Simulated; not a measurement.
**Cs2CdCl4: what the settings do to the optical spectrum**

How far do the settings move the optical read-outs of Cs2CdCl4?

Program: an electronic-structure code. Level of theory: DFT, PBE, plane-wave PAW, default files, scalar-relativistic, independent-particle optical response without local fields. Results are calculated unless marked as measured.

**1. Starting point**

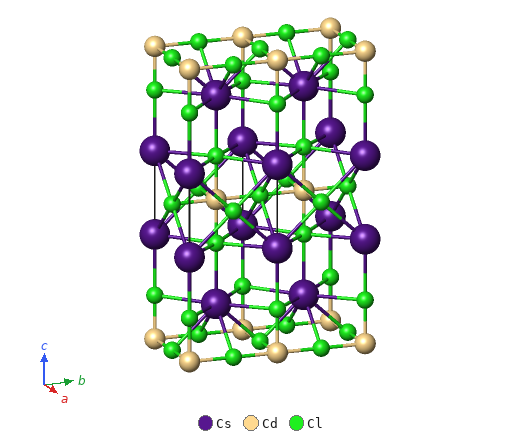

Start, viewed slightly off an axis; caesium purple, cadmium orange, chlorine green. 1×2×1 cells are drawn. This picture shows the conventional cell, with its axes. Some periodic images of atoms are drawn too.

**2. Spectrum**

With the density converged, the vertical transitions are summed over the zone.

Input file input.yaml:

```yaml
crystal:
  lattice:
    - [-2.63, 2.63, 8.44]
    - [2.63, -2.63, 8.44]
    - [2.63, 2.63, -8.44]
  atoms:
    - { symbol: Cs, position: [0.643, 0.643, 0.0] }
    - { symbol: Cs, position: [0.357, 0.357, 0.0] }
    - { symbol: Cd, position: [0.0, 0.0, 0.0] }
    - { symbol: Cl, position: [0.0, 0.5, 0.5] }
    - { symbol: Cl, position: [0.5, 0.0, 0.5] }
    - { symbol: Cl, position: [0.851, 0.851, 0.0] }
    - { symbol: Cl, position: [0.149, 0.149, 0.0] }
kpoints:
  mp_grid: { grid: [6, 6, 6] }
scf:
  occupations: { method: fixed }
hamiltonian:
  xc: pbe
  pseudopotentials: { kind: paw }
output:
  optics:
    e_range: [0, 25]
    de: 0.05
    sigma: 0.15
    nscf_kmesh: { grid: [8, 8, 8] }
    bands: { spectra_wanted_up_to: 22 }
```

The run is started by

```bash
> dft run input.yaml --threads 4 --pin off --max-ram 8192MiB --backend cpu --events-out ev --progress --plain --runs-dir out
```

Numbers of over 12 decimals in the logs are rounded to 6 here.

The log of the run:

```text
[...]
Crystal: 7 atoms, lattice volume = 233.515 Å³
Basis set: ecut = 420 eV, 4589 PW (Γ), FFT grids on a1+a3, a2+a3, a3
Bands: 40, of which v1, the nominal top of the filled ones, is band 33 counted from 1 (32 counted from 0)
[...]
Space group: I4/mmm (ITA 139), of the structure as read, at distance tolerance 6.2e-5 Å
k-points: 30 of 216
[...]
preconditioner: auto → Resta (q_TF=auto, 2.210 Å⁻¹)  ε∞=3.1  [insulator: Δε(μ)=3.375 eV  Ē_g=12.702 eV  n_scr=32 (ndim 8)  ℏωp=18.5 eV  f_vac=0.125  ε∞_Penn≈3.1]
[...]
SCF 1 converged in 9 iterations: F = -23925.448053 eV  dr2 = 2.39e-12
[...]
SCF converged after 9 iterations
Free energy (F): -23925.448053 eV
[...]
Fermi energy:    2.861965 eV
[...]
(head of the table of spectra)
# eps_inf(xx yy zz) = 3.194121 3.194121 3.213776
# eps_inf_bands = all
# eps_inf_summed_bands(xx yy zz) = 3.163161 3.163161 3.182648
# eps_inf_completed(xx yy zz) = 3.194121 3.194121 3.213776
# k_sum = mesh_cells
# eps2_relative_error = 0.0017
# eps_inf_relative_error = 0.0037
# f_sum_n_eff(xx yy zz) = 47.613917 47.613917 47.580979 of n_electrons = 66.000000
# f_sum_n_eff_momentum_only(xx yy zz) = 52.463045 52.463045 52.584255
# n_bands = 141
# n_bands_set_by = photon_energy
# valid_up_to_ev = 29.449257
# evaluated_top_ev = 131.900000
# all_electron_strengths = true
# band_completion = completed
# lanczos_steps = 8
# wanted_up_to_ev = 22.000000
# change_inside_cells = 0.0003 (estimated)
```

It took 4.2 min on 4 threads of Arm Neoverse V1, shared host; peak memory 4.6 GiB; 16 min of CPU time.

This step gave:

```
electronic dielectric constant ε∞, mean over x, y and z (by symmetry where fewer were run) : 3.201
absorption onset, first axis (α over 10⁴ cm⁻¹, or the direct gap if that lies higher)      : 3.973 eV
main peak of Im epsilon, first axis                                                        : 8.352 eV
centre of weight of the strongest loss peak in the window                                  : 20.51 eV
least direct gap on the mesh                                                               : 3.973 eV
bands summed                                                                               : 141
spectra valid up to                                                                        : 29.45 eV
program's estimate of the k-sum error in Im epsilon                                        : 0.17 %
electrons in the f-sum                                                                     : 47.61
```

The Im ε has structure finer than the step of the table below, so its rows give means over 1 eV, whole bins alone (the curve runs from 0 to 25 eV). Peaks (eV: height): E ∥ x or y 6.3: 2.98, 8.3: 4.40, 12.2: 3.68, 13.8: 3.94; E ∥ z 6.2: 3.69, 7.8: 3.95, 12.3: 3.75, 13.2: 3.29.

Im ε against photon energy; means over each step:

```csv
photon energy (eV),E ∥ x or y,E ∥ z
3,0,0
4,0.396,0.302
5,1.20,0.722
6,1.98,2.29
7,2.24,2.98
8,3.55,3.33
9,3.08,3.01
10,2.03,2.39
11,2.10,2.54
12,3.15,2.93
13,2.60,2.91
14,3.74,2.95
15,2.50,2.37
16,1.19,1.59
17,1.16,1.05
18,0.911,0.918
19,0.509,0.468
20,0.444,0.390
21,0.319,0.350
22,0.286,0.309
23,0.291,0.214
24,0.222,0.184
```

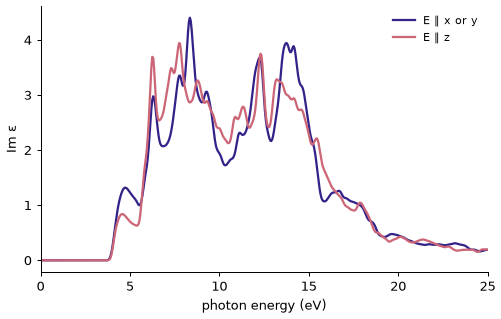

Im ε against photon energy.

**3. Line shape, Methfessel-Paxton**

The broadening is typed; it stands in for lifetimes and for the finite mesh, and it sets peak heights.

Changes to input.yaml since step 2:

```diff
@@ -24,3 +24,4 @@
     de: 0.05
-    sigma: 0.15
+    sigma: 0.1
+    scheme: methfessel_paxton
     nscf_kmesh: { grid: [8, 8, 8] }
```

The log of the run:

```text
[...]
Crystal: 7 atoms, lattice volume = 233.515 Å³
Basis set: ecut = 420 eV, 4589 PW (Γ), FFT grids on a1+a3, a2+a3, a3
Bands: 40, of which v1, the nominal top of the filled ones, is band 33 counted from 1 (32 counted from 0)
[...]
k-points: 30 of 216
[...]
SCF 1 converged in 9 iterations: F = -23925.448053 eV  dr2 = 2.39e-12
[...]
SCF converged after 9 iterations
Free energy (F): -23925.448053 eV
[...]
Fermi energy:    2.861965 eV
[...]
(head of the table of spectra)
# eps_inf(xx yy zz) = 3.193754 3.193754 3.213421
# eps_inf_bands = all
# eps_inf_summed_bands(xx yy zz) = 3.162794 3.162794 3.182293
# eps_inf_completed(xx yy zz) = 3.193754 3.193754 3.213421
# k_sum = mesh_cells
# eps2_relative_error = 0.0028
# eps_inf_relative_error = 0.0037
# f_sum_n_eff(xx yy zz) = 47.613917 47.613917 47.580979 of n_electrons = 66.000000
# f_sum_n_eff_momentum_only(xx yy zz) = 52.463045 52.463045 52.584255
# n_bands = 141
# n_bands_set_by = photon_energy
# valid_up_to_ev = 29.599257
# evaluated_top_ev = 131.650000
# all_electron_strengths = true
# band_completion = completed
# lanczos_steps = 8
# wanted_up_to_ev = 22.000000
# change_inside_cells = 0.0003 (estimated)
```

Wall time 4.2 min (4 threads); peak memory 4.6 GiB; 16 min of CPU time.

Read-outs, printed or worked out from the files:

| Quantity | Value |
| --- | --- |
| electronic dielectric constant ε∞, mean over x, y and z (by symmetry where fewer were run) | 3.200 |
| absorption onset, first axis (α over 10⁴ cm⁻¹, or the direct gap if that lies higher) | 3.977 eV |
| main peak of Im epsilon, first axis | 8.341 eV |
| spectra valid up to | 29.60 eV |
| program's estimate of the k-sum error in Im epsilon | 0.28 % |

The Im ε, E ∥ x or y has structure finer than the step of the table below, so its rows give means over 2 eV, whole bins alone (the curve runs from 0 to 25 eV). Peaks (eV: height): base run 6.3: 2.98, 8.3: 4.40, 12.2: 3.68, 13.8: 3.94; line shape, Methfessel-Paxton 6.3: 3.25, 7.8: 3.57, 8.3: 4.81, 12.3: 3.89, 14.2: 4.16.

The runs together, line E ∥ x or y. Im ε, E ∥ x or y against photon energy; means over each step:

| photon energy (eV) | base run | line shape, Methfessel-Paxton |
| --- | --- | --- |
| 2 | 0 | 0 |
| 4 | 0.518 | 0.519 |
| 6 | 1.81 | 1.81 |
| 8 | 3.16 | 3.16 |
| 10 | 2.23 | 2.22 |
| 12 | 2.74 | 2.74 |
| 14 | 3.31 | 3.33 |
| 16 | 1.41 | 1.41 |
| 18 | 0.875 | 0.875 |
| 20 | 0.417 | 0.418 |
| 22 | 0.287 | 0.286 |
| 24 | 0.230 | 0.230 |

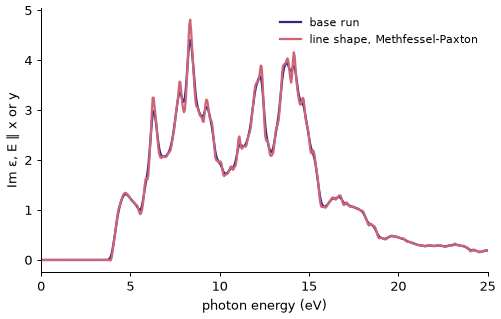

Im ε, E ∥ x or y, plotted against photon energy.

ε∞ stays at 3.20, the least direct gap stays at 3.97 eV, the onset hardly moves (3.973 to 3.977 eV) and the main peak hardly moves (8.352 to 8.341 eV), at about the same cost.

**4. Sum at the mesh points, 7×7×7**

Without k·p interpolation the sum runs over the mesh points alone, as most programs do it; it is cheaper and noisier.

Changes to input.yaml since step 3:

```diff
@@ -24,5 +24,5 @@
     de: 0.05
-    sigma: 0.1
-    scheme: methfessel_paxton
-    nscf_kmesh: { grid: [8, 8, 8] }
+    sigma: 0.15
+    nscf_kmesh: { grid: [7, 7, 7] }
+    kdotp_interpolation: "off"
     bands: { spectra_wanted_up_to: 22 }
```

The log of the run:

```text
[...]
Crystal: 7 atoms, lattice volume = 233.515 Å³
Basis set: ecut = 420 eV, 4589 PW (Γ), FFT grids on a1+a3, a2+a3, a3
Bands: 40, of which v1, the nominal top of the filled ones, is band 33 counted from 1 (32 counted from 0)
[...]
k-points: 30 of 216
[...]
SCF 1 converged in 9 iterations: F = -23925.448053 eV  dr2 = 2.39e-12
[...]
SCF converged after 9 iterations
Free energy (F): -23925.448053 eV
[...]
Fermi energy:    2.861965 eV
[...]
(head of the table of spectra)
# eps_inf(xx yy zz) = 3.194098 3.194098 3.213756
# eps_inf_bands = all
# eps_inf_summed_bands(xx yy zz) = 3.161623 3.161623 3.181258
# eps_inf_completed(xx yy zz) = 3.194098 3.194098 3.213756
# k_sum = mesh_points (output.optics.kdotp_interpolation: off)
# eps_inf_relative_error = 0.0049
# f_sum_n_eff(xx yy zz) = 47.290988 47.290988 47.286080 of n_electrons = 66.000000
# f_sum_n_eff_momentum_only(xx yy zz) = 52.223272 52.223272 52.330787
# n_bands = 138
# n_bands_set_by = photon_energy
# valid_up_to_ev = 28.665793
# evaluated_top_ev = 131.000000
# all_electron_strengths = true
# band_completion = completed
# lanczos_steps = 8
# wanted_up_to_ev = 22.000000
```

It took 59 s on 4 threads; peak memory 1.5 GiB; 3.9 min of CPU time.

This step gave:

- electronic dielectric constant ε∞, mean over x, y and z (by symmetry where fewer were run): 3.201
- bands summed: 138
- spectra valid up to: 28.67 eV
- electrons in the f-sum: 47.29

The sum runs over mesh points 0.24 Å⁻¹ apart with no interpolation, so peaks are partly noise of the mesh and static values carry its error.

The runs together, line E ∥ x or y. Im ε, E ∥ x or y against photon energy; read off at these points:

```csv
photon energy (eV),base run,"sum at the mesh points, 7×7×7"
3.0,0,0
4.0,0.208,0.178
5.0,1.23,1.15
6.0,1.87,2.39
6.3,2.98,2.73
7.0,2.09,2.07
8.0,3.17,3.43
8.4,4.35,4.26
9.0,2.87,2.84
10.0,1.94,1.89
11.0,2.18,2.23
12.0,3.41,3.38
12.2,3.65,3.63
13.0,2.25,2.26
13.7,3.93,3.98
13.8,3.93,3.87
14.0,3.78,3.75
15.0,2.46,2.53
16.0,1.09,1.15
17.0,1.13,1.07
18.0,0.960,0.915
19.0,0.448,0.450
20.0,0.452,0.458
21.0,0.312,0.307
22.0,0.281,0.276
23.0,0.296,0.283
24.0,0.204,-
25.0,0.190,-
```

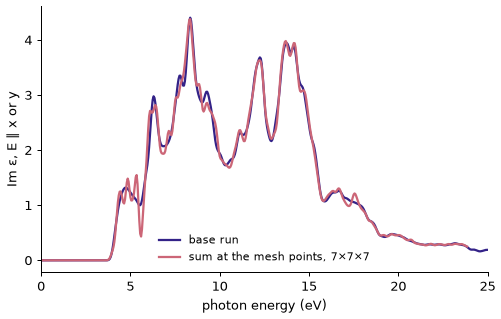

Im ε, E ∥ x or y against photon energy.

ε∞ stays at 3.20 and the least direct gap stays at 3.97 eV, in 24 % of the base run's time.

**5. Spin-orbit coupling**

Does spin-orbit coupling matter here? It needs spinor wave functions, so it costs several times more.

This step: DFT, PBE, plane-wave PAW, default files, with spin-orbit coupling, independent-particle optical response without local fields.

input.yaml, the sections that differ from step 4:

```yaml
hamiltonian:
  xc: pbe
  pseudopotentials: { kind: paw_fr }
magnetization:
  noncollinear: true
  spin_orbit: true
output:
  optics:
    e_range: [0, 15]
    de: 0.05
    sigma: 0.15
    nscf_kmesh: { grid: [8, 8, 8] }
    bands: { spectra_wanted_up_to: 15 }
# crystal, kpoints, scf: as in step 4
```

The log of the run:

```text
basis.fft_grid_basis auto: the FFT boxes are laid along the combinations [[1, 0, 1], [0, 1, 1], [0, 0, 1]] of the cell's own vectors, 5.260, 5.260 and 9.223 Å long. The dense box has 36×36×64 points. Along the cell's own vectors, as sized, it would have 64×64×64, 3.16 times as many. Of the 16 symmetry operations that the crystal satisfies within crystal.symmetry.tolerance (time reversal apart; of a slab, those that k [...]
Engine: dft, aarch64-unknown-linux-gnu
Pseudopotentials: kind: paw_fr
Pseudopotential: Cs, paw_fr, valence charge 9, recommended cutoff 420 eV (normal), Cs.paw#standard-fr
Pseudopotential: Cd, paw_fr, valence charge 20, recommended cutoff 420 eV (normal), Cd.paw#standard-fr
Pseudopotential: Cl, paw_fr, valence charge 7, recommended cutoff 420 eV (normal), Cl.paw#standard-fr
Functional definition: PBE
  parameter kappa = 0.804
  parameter beta = 0.066725
  exchange = pbe_x(kappa = kappa, mu = beta*pi^2/3)
  correlation = pbe_c(beta = beta)
non-collinear run that drives no moment, with spin-orbit: no starting moment large enough to seed its density (crystal.atoms[].spin), no starting occupations that ask for one, no magnetisation constraint and no magnetic field, so the semilocal B_xc is pinned to zero
Crystal: 7 atoms, lattice volume = 233.515 Å³
Basis set: ecut = 420 eV, 4589 PW (Γ), FFT grids on a1+a3, a2+a3, a3
Bands: 80, of which v1, the nominal top of the filled ones, is band 66 counted from 1 (65 counted from 0)
Symmetry: 16 space group operations + 16 with time reversal
Magnetic group: BNS 139.532 (UNI 1192), of the structure as read, at distance tolerance 6.2e-5 Å
k-points: 30 of 216
Projection manifold: j_resolved (fully-relativistic pseudo-atomic orbitals)
Non-local potential: Cs, projectors of the file, l = 0: 3, l = 1: 4, l = 2: 4, l = 3: 4
Non-local potential: Cd, projectors of the file, l = 0: 3, l = 1: 4, l = 2: 4, l = 3: 2
Non-local potential: Cl, projectors of the file, l = 0: 2, l = 1: 4, l = 2: 4
PAW form: soft (Blöchl's): semilocal exchange-correlation on the pseudo side does not see the compensation charge
PAW one-centre angular grid: Cs, 194 points (default); XC on 64 Gauss nodes
PAW one-centre angular grid: Cd, 590 points (default); XC on 64 Gauss nodes
PAW one-centre angular grid: Cl, 110 points (default); XC on 64 Gauss nodes
Initial density: superposition of atomic densities (chi_scale 0.1, normalization cell, long waves kept (reshape's long-wave potential 0.10 eV rms))
Initial wavefunctions: pseudopotential atomic-orbital guess
Functional: x = pbe(κ = 0.804, μ = 0.219515), c = pbe(β = 0.066725)
SCF iter   1: F=—  HF=-23939.324918 eV  |F-HF|=—  |Δ(HF+E_count)|=         —  Δρ=4.41e-2  dr2=6.77e0  dr2_m=0.00e0 (ungated)  ethr=3.10e-3  |M|=0.00e0 ∫|m|=0.00e0 μB  |m|>n=0.0e0 m-floor=0.0e0 τ_xc=0.0e0  β_m=0.30  ⟨swp⟩=7.4  Hψ=4725  notcnv=0  defer=296
preconditioner: auto → Resta (q_TF=auto, 2.210 Å⁻¹)  ε∞=3.3  [insulator: Δε(μ)=2.351 eV  Ē_g=11.714 eV  n_scr=32 (ndim 8)  ℏωp=17.9 eV  f_vac=0.048  ε∞_Penn≈3.3]
spin=Noncollinear: Resta preconditioning applied to the charge; magnetization (m_x, m_y, m_z) channels mix plain (no charge-response kernel on spin).
SCF iter   2: F=—  HF=-23937.640882 eV  |F-HF|=—  |Δ(HF+E_count)|=    1.68e0  Δρ=2.34e-2  dr2=2.44e0  dr2_m=0.00e0 (ungated)  ethr=3.10e-3  |M|=0.00e0 ∫|m|=0.00e0 μB  |m|>n=0.0e0 m-floor=0.0e0 τ_xc=0.0e0  β_m=0.49  ⟨swp⟩=2.7  Hψ=2131  notcnv=0  defer=296
SCF iter   3: F=—  HF=-23936.729557 eV  |F-HF|=—  |Δ(HF+E_count)|=   9.11e-1  Δρ=5.77e-3  dr2=1.96e-1  dr2_m=0.00e0 (ungated)  ethr=3.10e-3  |M|=0.00e0 ∫|m|=0.00e0 μB  |m|>n=0.0e0 m-floor=0.0e0 τ_xc=0.0e0  β_m=0.72  ⟨swp⟩=3.5  Hψ=2318  notcnv=0  defer=300
SCF iter   4: F=—  HF=-23936.671681 eV  |F-HF|=—  |Δ(HF+E_count)|=   5.79e-2  Δρ=1.43e-3  dr2=7.00e-3  dr2_m=0.00e0 (ungated)  ethr=2.97e-4  |M|=0.00e0 ∫|m|=0.00e0 μB  |m|>n=0.0e0 m-floor=0.0e0 τ_xc=0.0e0  β_m=0.84  ⟨swp⟩=3.9  Hψ=2435  notcnv=0  defer=298
SCF iter   5: F=—  HF=-23936.677247 eV  |F-HF|=—  |Δ(HF+E_count)|=   5.57e-3  Δρ=3.65e-4  dr2=4.37e-4  dr2_m=0.00e0 (ungated)  ethr=1.06e-5  |M|=0.00e0 ∫|m|=0.00e0 μB  |m|>n=0.0e0 m-floor=0.0e0 τ_xc=0.0e0  β_m=0.92  ⟨swp⟩=4.7  Hψ=2052  notcnv=0  defer=300
SCF iter   6: F=—  HF=-23936.678076 eV  |F-HF|=—  |Δ(HF+E_count)|=   8.28e-4  Δρ=6.28e-5  dr2=2.12e-5  dr2_m=0.00e0 (ungated)  ethr=6.62e-7  |M|=0.00e0 ∫|m|=0.00e0 μB  |m|>n=0.0e0 m-floor=0.0e0 τ_xc=0.0e0  β_m=0.96  ⟨swp⟩=3.1  Hψ=2012  notcnv=0  defer=300
SCF iter   7: F=—  HF=-23936.678116 eV  |F-HF|=—  |Δ(HF+E_count)|=   4.09e-5  Δρ=4.21e-5  dr2=3.88e-6  dr2_m=0.00e0 (ungated)  ethr=3.21e-8  |M|=0.00e0 ∫|m|=0.00e0 μB  |m|>n=0.0e0 m-floor=0.0e0 τ_xc=0.0e0  β_m=0.90  ⟨swp⟩=2.0  Hψ=1891  notcnv=0  defer=300
SCF iter   8: F=—  HF=-23936.678247 eV  |F-HF|=—  |Δ(HF+E_count)|=   1.30e-4  Δρ=7.82e-6  dr2=1.82e-7  dr2_m=0.00e0 (ungated)  ethr=5.87e-9  |M|=0.00e0 ∫|m|=0.00e0 μB  |m|>n=0.0e0 m-floor=0.0e0 τ_xc=0.0e0  β_m=0.95  ⟨swp⟩=2.0  Hψ=2176  notcnv=0  defer=300
SCF iter   9: F=—  HF=-23936.678247 eV  |F-HF|=—  |Δ(HF+E_count)|=   3.72e-7  Δρ=1.84e-6  dr2=6.90e-9  dr2_m=0.00e0 (ungated)  ethr=2.76e-10  |M|=0.00e0 ∫|m|=0.00e0 μB  |m|>n=0.0e0 m-floor=0.0e0 τ_xc=0.0e0  β_m=0.97  ⟨swp⟩=2.0  Hψ=1945  notcnv=0  defer=300
SCF iter  10: F=—  HF=-23936.678247 eV  |F-HF|=—  |Δ(HF+E_count)|=   1.06e-8  Δρ=6.08e-7  dr2=9.92e-10  dr2_m=0.00e0 (ungated)  ethr=1.05e-11  |M|=0.00e0 ∫|m|=0.00e0 μB  |m|>n=0.0e0 m-floor=0.0e0 τ_xc=0.0e0  β_m=0.88  ⟨swp⟩=2.0  Hψ=2067  notcnv=0  defer=300
SCF iter  11: F=—  HF=-23936.678247 eV  |F-HF|=—  |Δ(HF+E_count)|=  1.27e-10  Δρ=1.13e-7  dr2=3.26e-11  dr2_m=0.00e0 (ungated)  ethr=1.50e-12  |M|=0.00e0 ∫|m|=0.00e0 μB  |m|>n=0.0e0 m-floor=0.0e0 τ_xc=0.0e0  β_m=0.94  ⟨swp⟩=2.2  Hψ=1991  notcnv=0  defer=300
SCF iter  12: F=-23936.678247 eV  HF=-23936.678247 eV  |F-HF|=1.09e-11  |Δ(HF+E_count)|=  6.18e-11  Δρ=3.60e-8  dr2=3.58e-12  dr2_m=0.00e0 (ungated)  ethr=1.00e-12  |M|=0.00e0 ∫|m|=0.00e0 μB  |m|>n=0.0e0 m-floor=0.0e0 τ_xc=0.0e0  ⟨swp⟩=19.5  Hψ=7043  notcnv=0
SCF 1 converged in 12 iterations: F = -23936.678247 eV  dr2 = 3.58e-12
[...]
NSCF: frozen V_eff on 59 k-points
```

Elapsed: 38 min, on 4 threads; peak memory 5.7 GiB.

The run was cut off at the time limit after its SCF cycle had converged; no result of it is taken.

**6. Cutoff, 600 eV**

The plane-wave cutoff bounds the basis of the wave functions.

This step: DFT, PBE, plane-wave PAW, default files, scalar-relativistic, independent-particle optical response without local fields.

input.yaml, the sections that differ from step 5:

```yaml
hamiltonian:
  xc: pbe
  pseudopotentials: { kind: paw }
basis:
  ecutwfc: 600
output:
  optics:
    e_range: [0, 25]
    de: 0.05
    sigma: 0.15
    nscf_kmesh: { grid: [8, 8, 8] }
    bands: { spectra_wanted_up_to: 22 }
# crystal, kpoints, scf: as in step 5
# magnetization: removed
```

The log of the run:

```text
[...]
Crystal: 7 atoms, lattice volume = 233.515 Å³
Basis set: ecut = 600 eV, 7841 PW (Γ), FFT grids on a1+a3, a2+a3, a3
Bands: 40, of which v1, the nominal top of the filled ones, is band 33 counted from 1 (32 counted from 0)
[...]
k-points: 30 of 216
[...]
SCF 1 converged in 9 iterations: F = -23925.451487 eV  dr2 = 3.49e-12
[...]
SCF converged after 9 iterations
Free energy (F): -23925.451487 eV
[...]
Fermi energy:    2.861356 eV
[...]
(head of the table of spectra)
# eps_inf(xx yy zz) = 3.193950 3.193950 3.213640
# eps_inf_bands = all
# eps_inf_summed_bands(xx yy zz) = 3.162940 3.162940 3.182467
# eps_inf_completed(xx yy zz) = 3.193950 3.193950 3.213640
# k_sum = mesh_cells
# eps2_relative_error = 0.0017
# eps_inf_relative_error = 0.0037
# f_sum_n_eff(xx yy zz) = 47.619446 47.619446 47.587196 of n_electrons = 66.000000
# f_sum_n_eff_momentum_only(xx yy zz) = 52.468509 52.468509 52.590198
# n_bands = 141
# n_bands_set_by = photon_energy
# valid_up_to_ev = 29.448414
# evaluated_top_ev = 131.900000
# all_electron_strengths = true
# band_completion = completed
# lanczos_steps = 9
# wanted_up_to_ev = 22.000000
# change_inside_cells = 0.0003 (estimated)
```

It took 6.7 min on 4 threads; peak memory 4.9 GiB.

This step gave:

```
absorption onset, first axis (α over 10⁴ cm⁻¹, or the direct gap if that lies higher) : 3.973 eV
main peak of Im epsilon, first axis                                                   : 8.352 eV
bands summed                                                                          : 141
spectra valid up to                                                                   : 29.45 eV
program's estimate of the k-sum error in Im epsilon                                   : 0.17 %
electrons in the f-sum                                                                : 47.62
```

The runs together, line E ∥ x or y. The Im ε, E ∥ x or y by photon energy; read off at these points:

| photon energy (eV) | base run | cutoff, 600 eV |
| --- | --- | --- |
| 3.0 | 0 | 0 |
| 4.0 | 0.208 | 0.207 |
| 5.0 | 1.23 | 1.23 |
| 6.0 | 1.87 | 1.87 |
| 6.3 | 2.98 | 2.98 |
| 7.0 | 2.09 | 2.09 |
| 8.0 | 3.17 | 3.17 |
| 8.4 | 4.35 | 4.35 |
| 9.0 | 2.87 | 2.87 |
| 10.0 | 1.94 | 1.94 |
| 11.0 | 2.18 | 2.18 |
| 12.0 | 3.41 | 3.41 |
| 12.2 | 3.65 | 3.65 |
| 13.0 | 2.25 | 2.25 |
| 13.8 | 3.93 | 3.93 |
| 14.0 | 3.78 | 3.78 |
| 15.0 | 2.46 | 2.46 |
| 16.0 | 1.09 | 1.09 |
| 17.0 | 1.13 | 1.13 |
| 18.0 | 0.960 | 0.960 |
| 19.0 | 0.448 | 0.447 |
| 20.0 | 0.452 | 0.452 |
| 21.0 | 0.312 | 0.312 |
| 22.0 | 0.281 | 0.281 |
| 23.0 | 0.296 | - |
| 24.0 | 0.204 | - |
| 25.0 | 0.190 | - |

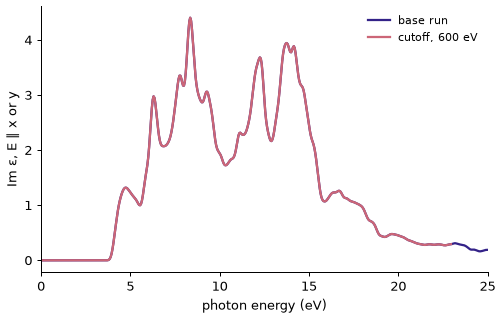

Im ε, E ∥ x or y, plotted against photon energy.

ε∞ stays at 3.20, the least direct gap stays at 3.97 eV, the onset stays at 3.97 eV and the main peak stays at 8.35 eV, at 1.6 times the base run's time.

(Part 1 of 2 ends here.)

[Logs are printed without paths, hosts, clocks, repeated set-up lines and the standing remarks that a program may print on its own settings, such as how far it seeks lower states.]

[Hosts, paths, dates, database ids (printed as entryN), source tags and the programs' standing remarks are cut or masked in the printed files.]
